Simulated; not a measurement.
# TaCu₃Te₄: crystal structure

TaCu₃Te₄, cubic, space group P4̄3m (No. 215), with a = 6.011 Å. This is the relaxed structure, by PBE.

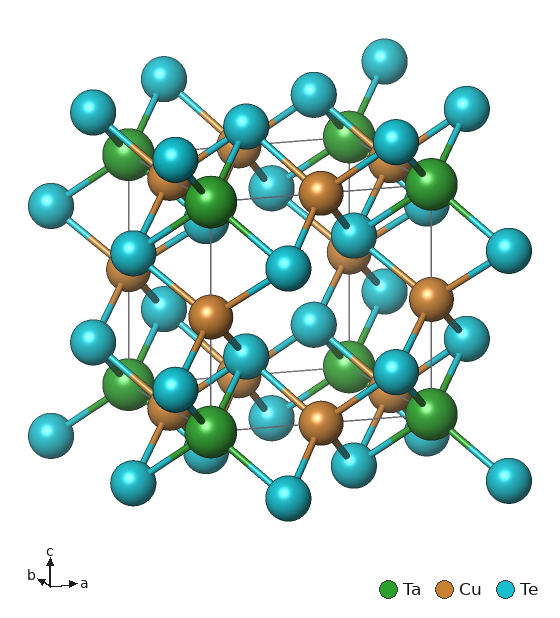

Thin lines mark the conventional cell. Atoms beyond the cell are drawn where they complete the neighbours of those inside.

Each Ta has four Te neighbours, 2.66 Å away, at the corners of a regular tetrahedron. Each Cu has four Te neighbours, 2.62 Å away, at the corners of a tetrahedron. No two TaTe₄ tetrahedra have an atom in common. The CuTe₄ tetrahedra share corners with one another. Each Te is bound to three Cu and one Ta. Taken together, the bonds run through the whole crystal in three dimensions.

With 1 formula unit in a cell of 217.2 Å³ the density is 6.74 g/cm³. Whether TaCu₃Te₄ takes this structure at room conditions isn't tested here.

Cost of the run (cell relaxation, PBE, TaCu3Te4, 8 atoms, k-mesh 5×5×5, cutoff 420 eV): 72 s of wall time on 1 thread of Intel Xeon 6975P-C (Granite Rapids), shared host.
